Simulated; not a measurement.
# C: what the settings do to the optical spectrum, part 2 of 2

Aim: to see which settings the spectrum of C depends on, and what each costs.

DFT, PBE, plane-wave PAW, default files, scalar-relativistic, independent-particle optical response without local fields.

So far. Step 5 (Scissors of 1.2 eV): ε∞ goes from 5.96 to 5.47, the least direct gap goes from 5.59 to 6.79 eV, the onset goes from 5.59 to 6.79 eV and the main peak goes from 11.1 to 12.3 eV, at about the same cost.

## (6) Scissors of 1.6 eV (continued)

The Im ε has structure finer than the step of the table below, so its rows give means over 1 eV, whole bins alone (the curve runs from 0 to 14 eV). Peaks (eV: height): base run 11.1: 33.9; scissors of 1.6 eV 12.7: 33.9.

The runs together. Table of Im ε by photon energy; means over each step:

```
photon energy (eV)  base run  scissors of 1.6 eV
                 5   0.00172                   0
                 6      1.68                   0
                 7      3.10               0.359
                 8      4.01                2.45
                 9      5.26                3.45
                10      7.73                4.44
                11      20.7                6.00
                12      12.3                10.2
                13      7.30                21.5
```

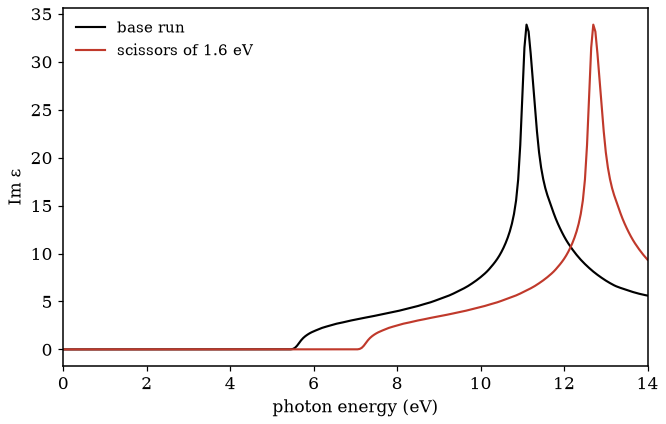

Im ε against photon energy.

ε∞ goes from 5.96 to 5.33, the least direct gap goes from 5.59 to 7.19 eV, the onset goes from 5.59 to 7.19 eV and the main peak goes from 11.1 to 12.7 eV, at about the same cost.

## (7) Scissors of 2 eV

Contents of input.yaml:

```yaml
crystal:
  lattice:
    - [0.0, 1.78337, 1.78337]
    - [1.78337, 0.0, 1.78337]
    - [1.78337, 1.78337, 0.0]
  atoms:
    - { symbol: C, position: [0.75, 0.75, 0.75] }
    - { symbol: C, position: [0.5, 0.5, 0.5] }
kpoints:
  mp_grid: { grid: [11, 11, 11] }
scf:
  occupations: { method: fixed }
hamiltonian:
  xc: pbe
  pseudopotentials: { kind: paw }
output:
  optics:
    e_range: [0, 14]
    de: 0.05
    sigma: 0.1
    scissors: 2.0
    nscf_kmesh: { grid: [12, 12, 12] }
    bands: { spectra_wanted_up_to: 14 }
```

Launch:

```
$ dft run input.yaml --threads 4 --pin off --max-ram 8192MiB --backend cpu --events-out ev --progress --plain --runs-dir out
```

Numbers of over 12 decimals in the logs are rounded to 6 here.

Log:

```text
[...]
Crystal: 2 atoms, lattice volume = 11.344 Å³
Basis set: ecut = 420 eV, 229 PW (Γ)
Bands: 8, of which v1, the nominal top of the filled ones, is band 4 counted from 1 (3 counted from 0)
[...]
k-points: 56 of 1331
[...]
SCF 1 converged in 7 iterations: F = -501.615474 eV  dr2 = 3.05e-13
[...]
SCF converged after 7 iterations
Free energy (F): -501.615474 eV
[...]
Fermi energy:    13.316472 eV
[...]
(head of the table of spectra)
# eps_inf(xx yy zz) = 5.204806 5.204806 5.204806
# eps_inf_bands = all
# eps_inf_summed_bands(xx yy zz) = 5.048020 5.048020 5.048020
# eps_inf_completed(xx yy zz) = 5.204806 5.204806 5.204806
# k_sum = mesh_cells
# eps2_relative_error = 0.0020
# eps_inf_relative_error = 0.0071
# f_sum_n_eff(xx yy zz) = 5.859293 5.859293 5.859293 of n_electrons = 8.000000
# f_sum_n_eff_momentum_only(xx yy zz) = 6.829007 6.829007 6.829007
# n_bands = 9
# n_bands_set_by = photon_energy
# valid_up_to_ev = 20.953930
# evaluated_top_ev = 43.750000
# all_electron_strengths = true
# band_completion = completed
# lanczos_steps = 5
# wanted_up_to_ev = 14.000000
# change_inside_cells = 0.0009 (estimated)
```

Wall time 3.5 s (4 threads of Intel Xeon at 2.50GHz (Skylake/Cascade Lake), shared host); peak memory 0.43 GiB; 11 s of CPU time.

Numbers from this step:

| Item | Value |
| --- | --- |
| electronic dielectric constant ε∞, mean over x, y and z (by symmetry where fewer were run) | 5.205 |
| absorption onset, first axis (α over 10⁴ cm⁻¹, or the direct gap if that lies higher) | 7.594 eV |
| main peak of Im epsilon, first axis | 13.11 eV |
| least direct gap on the mesh | 7.594 eV |
| bands summed | 9 |
| spectra valid up to | 20.95 eV |
| program's estimate of the k-sum error in Im epsilon | 0.2 % |
| electrons in the f-sum | 5.859 |

The Im ε has structure finer than the step of the table below, so its rows give means over 1 eV, whole bins alone (the curve runs from 0 to 14 eV). Peaks (eV: height): base run 11.1: 33.9; scissors of 2 eV 13.1: 33.9.

The runs together. The Im ε by photon energy; means over each step:

```
photon energy (eV)  base run  scissors of 2 eV
                 5   0.00172                 0
                 6      1.68                 0
                 7      3.10           0.00172
                 8      4.01              1.68
                 9      5.26              3.10
                10      7.73              4.01
                11      20.7              5.26
                12      12.3              7.73
                13      7.30              20.7
```

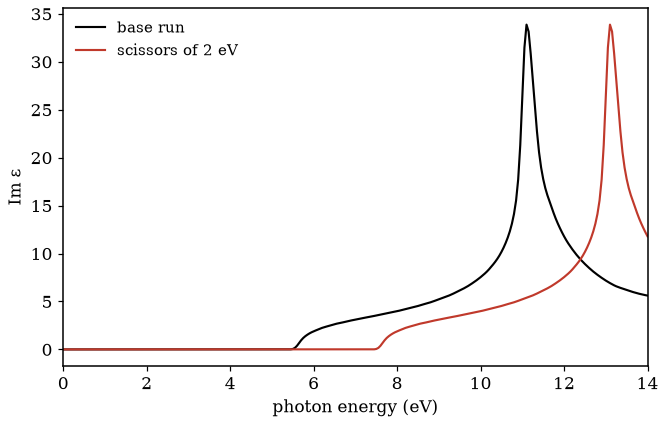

Im ε against photon energy.

ε∞ goes from 5.96 to 5.20, the least direct gap goes from 5.59 to 7.59 eV and the onset goes from 5.59 to 7.59 eV, at about the same cost.

## (8) Runs side by side

Times are for 4 threads of Intel Xeon at 2.50GHz (Skylake/Cascade Lake), shared host. The series side by side:

```
no.                 run  electronic dielectric constant ε∞, mean over x, y and z (by symmetry where fewer were run)  absorption onset, first axis (α over 10⁴ cm⁻¹, or the direct gap if that lies higher) (eV)   time  memory (GiB)
  1            spectrum                                                                                       5.958                                                                                       5.594  3.7 s          0.46
  2  scissors of 0.4 eV                                                                                       5.784                                                                                       5.994  3.9 s          0.46
  3  scissors of 0.8 eV                                                                                       5.623                                                                                       6.394  4.2 s          0.46
  4  scissors of 1.2 eV                                                                                       5.473                                                                                       6.794  3.9 s          0.46
  5  scissors of 1.6 eV                                                                                       5.333                                                                                       7.194  4.1 s          0.46
  6    scissors of 2 eV                                                                                       5.205                                                                                       7.594  3.5 s          0.43
```

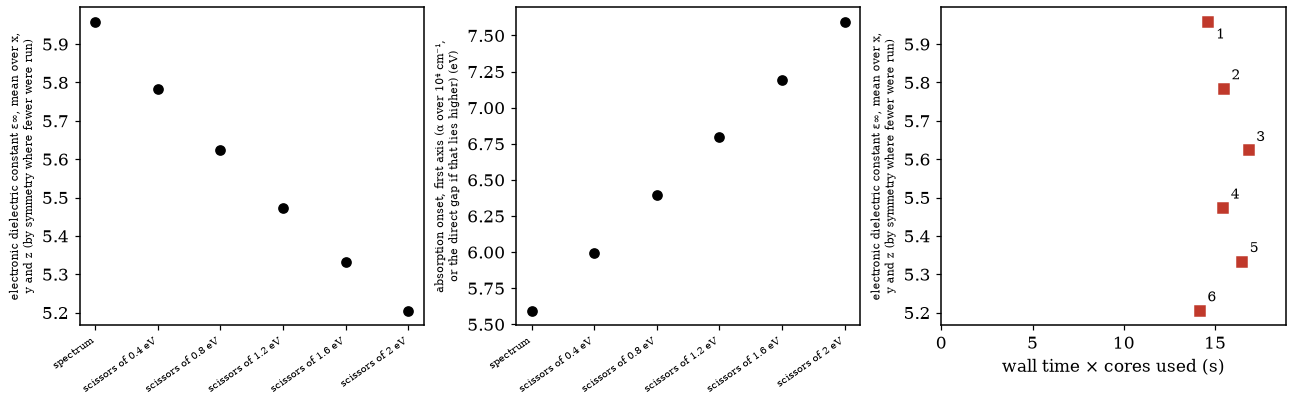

The series as plots; the last panel sets the first result against cost, with the runs numbered as in the table.

## (9) What came out

| Item | Value |
| --- | --- |
| electronic dielectric constant ε∞, mean over x, y and z (by symmetry where fewer were run) (independent particles) | 5.96 |
| absorption onset, first axis (α over 10⁴ cm⁻¹, or the direct gap if that lies higher) | 5.59 eV |
| main peak of Im epsilon, first axis | 11.1 eV |

ε∞ moves most in “scissors of 2 eV” (-13 %), “scissors of 1.6 eV” (-10 %) and “scissors of 1.2 eV” (-8 %). Lines 0.1 eV wide carry a tail of absorption under the direct gap, past the threshold already at 5.53 eV. Across the runs of step 8 the electronic dielectric constant ε∞, mean over x, y and z (by symmetry where fewer were run) runs from 5.20 (scissors of 2 eV) to 5.96 (spectrum). Excitons and phonon-assisted transitions are missing, and so are local fields; PBE gaps are as a rule too small, which pulls the onset down and ε∞ up. In the base run ε includes the program's bounded estimate of what the bands above those summed add.

[Logs are printed without paths, hosts, clocks, repeated set-up lines and the standing remarks that a program may print on its own settings, such as how far it seeks lower states.]

[Hosts, paths, dates, database ids (printed as entryN), source tags and the programs' standing remarks are cut or masked in the printed files.]
